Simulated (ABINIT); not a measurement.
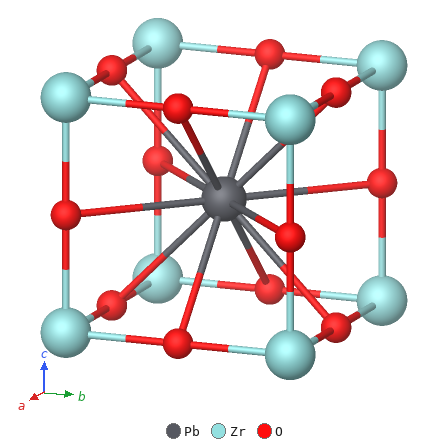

System: ZrPbO₃, space group Pm-3m (No. 221). The picture shows the conventional cell.

Starting cell:
```
CELL_PARAMETERS angstrom
4.20893 0.00000 0.00000
0.00000 4.20893 0.00000
0.00000 0.00000 4.20893
ATOMIC_POSITIONS crystal
Pb 0.50000 0.50000 0.50000
Zr 0.00000 0.00000 0.00000
O 0.00000 0.50000 0.00000
O 0.00000 0.00000 0.50000
O 0.50000 0.00000 0.00000
```

Computed with ABINIT 10.8.3: plane-wave DFT, no spin polarisation; energies at scaled volumes of the given cell, shape and fractions fixed, counted from the fit's minimum, third-order Birch-Murnaghan fit. Level: r2SCAN.

```json
{"setting": "k mesh", "value": "6×6×6"}
{"setting": "occupations", "value": "Fermi–Dirac"}
{"setting": "smearing width", "value": "0.05 eV"}
{"setting": "potentials", "value": "JTH PAW PBE v2.0"}
{"setting": "wave cutoff", "value": "761.9 eV"}
{"setting": "program settings", "value": "ecut fine grid 1360.57 eV"}
```

What does the calculation give for the energy and pressure against volume? The volume takes the values 14.02, 14.32, 14.61, 14.91, 15.21, 15.51, 15.81 Å³/atom.

A third-order Birch–Murnaghan fit gives V0 = 14.38 Å³/atom, B0 = 170 GPa and B′ = 4.2. The energy is 5.17 meV/atom at volume 14.02 Å³/atom and 63.38 meV/atom at 15.81 Å³/atom; the lowest computed point is at volume 14.32 Å³/atom (0.22 meV/atom), and no other minimum shows. The pressure falls from 4.02 GPa at volume 14.02 Å³/atom to −13.69 GPa at 15.81 Å³/atom, and changes sign near 14.33 Å³/atom.

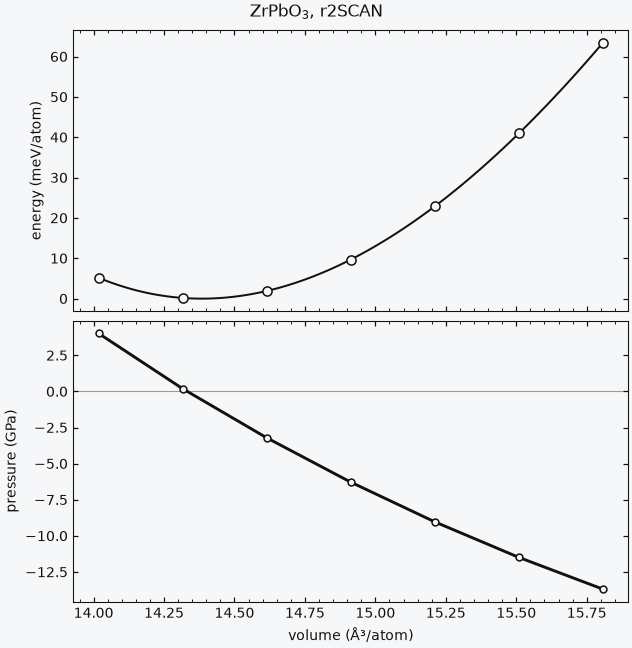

Limits of the calculation: pressures at fixed basis lie under the slope of the energies; spin-orbit coupling left out, heavy elements.

The r2SCAN equation of state behind this (5 atoms in its input) took 25 min (wall time) on 4 MPI ranks of Intel Xeon Platinum 8259CL (Skylake/Cascade Lake). Launch command: `mpirun --bind-to none -np 4 abinit run.abi > log 2>&1`. The host was shared, so the time is rough.
